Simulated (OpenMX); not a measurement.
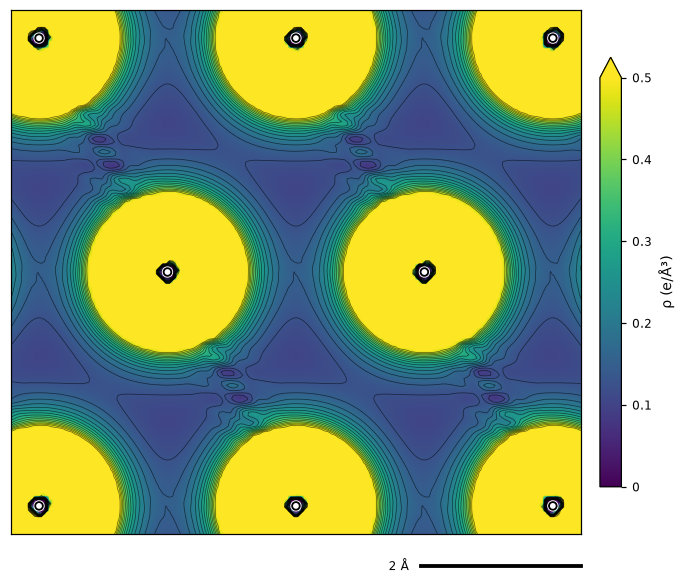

Figure 1: In. Valence charge density (pseudo) on the (011̄) plane of the conventional cell. Circles mark the nuclei in the plane (In).

Space group I4/mmm.

Level of theory: OpenMX 3.8.5, OpenMX Kohn-Sham DFT of a periodic cell, PBE, OpenMX 2013 PBE set.

Input file:

```
System.CurrrentDirectory             ./
System.Name                          In
DATA.PATH                            ./DFT_DATA13
level.of.stdout                      1
level.of.fileout                     1
Species.Number                       1
<Definition.of.Atomic.Species
  In  In9.0-s3p2d2           In_PBE13
Definition.of.Atomic.Species>

Atoms.Number                         1
Atoms.SpeciesAndCoordinates.Unit     AU
<Atoms.SpeciesAndCoordinates
    1  In    0.0000000000    0.0000000000    0.0000000000   6.690  6.310   107.78   93.80  107.78   93.80  1  off
Atoms.SpeciesAndCoordinates>

Atoms.UnitVectors.Unit               AU
<Atoms.UnitVectors
    -3.0301786682    3.0301786682    4.6114372899
     3.0301786682   -3.0301786682    4.6114372899
     3.0301786682    3.0301786682   -4.6114372899
Atoms.UnitVectors>

scf.XcType                           GGA-PBE
scf.SpinPolarization                 nc
scf.Constraint.NC.Spin               on
scf.Constraint.NC.Spin.v             0.5
scf.ElectronicTemperature            580.226
scf.energycutoff                     500.0
scf.maxIter                          100
scf.EigenvalueSolver                 band
scf.Kgrid                            7 7 7
scf.Mixing.Type                      rmm-diisk
scf.Init.Mixing.Weight               0.05
scf.Min.Mixing.Weight                0.001
scf.Max.Mixing.Weight                0.3
scf.Mixing.History                   25
scf.Mixing.StartPulay                8
scf.criterion                        1.0e-7
MD.Type                              nomd
```

Command:

```sh
openmx In.dat -nt 1 > In.std
```

Below, planes, directions and counts refer to the conventional cell (a = 3.21 Å, b = 3.21 Å, c = 4.88 Å, α = 90.00°, β = 90.00°, γ = 90.00°).

**Describe what can be read from this map.**

The section cuts through In sites. In–In (3.21 Å): ρ at the midpoint is about 0.15 e/Å³. In–In (3.33 Å): the density is about 0.13 e/Å³ at the midpoint. Between the atoms the lowest density in this plane is 0.08 e/Å³.

The OpenMX run behind this took 4.7 min of wall time on one thread of Arm Neoverse V1. The host was shared with other jobs.
